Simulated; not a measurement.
# Structure of CO₂

CO₂, tetragonal, space group I4̄2d (No. 122), with a = 3.889 Å and c = 5.930 Å. Cell and atoms were relaxed with r²SCAN with rVV10 dispersion.

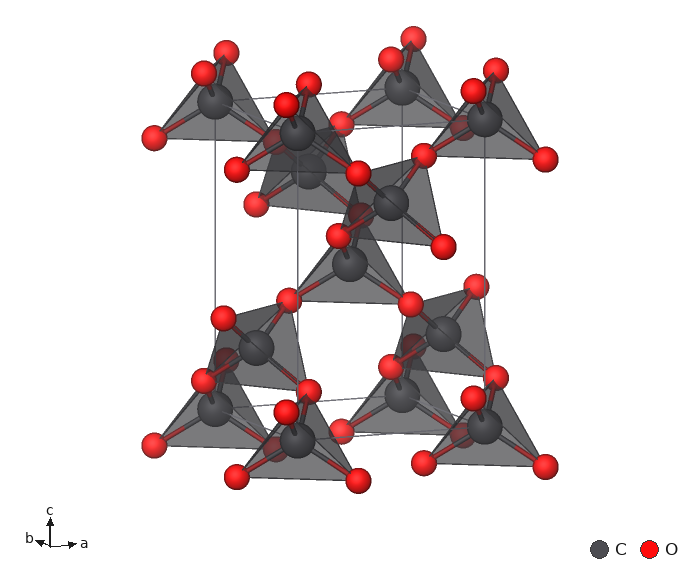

The C atoms sit inside the shaded polyhedra. The frame is the conventional cell. Atoms beyond the cell are drawn where they complete the neighbours of those inside.

Each C has four O neighbours, 1.39 Å away, at the corners of a tetrahedron. The CO₄ tetrahedra share corners with one another. Each O is bound to two C. Taken together, the bonds run through the whole crystal in three dimensions.

The conventional cell holds 4 formula units in 89.7 Å³, which makes a density of 3.26 g/cm³.

Measured cost: 35 s on 4 threads of Arm Neoverse V1, shared host (cell relaxation, r2SCAN+rVV10, CO2, 6 atoms, k-mesh 8×8×8, cutoff 500 eV).
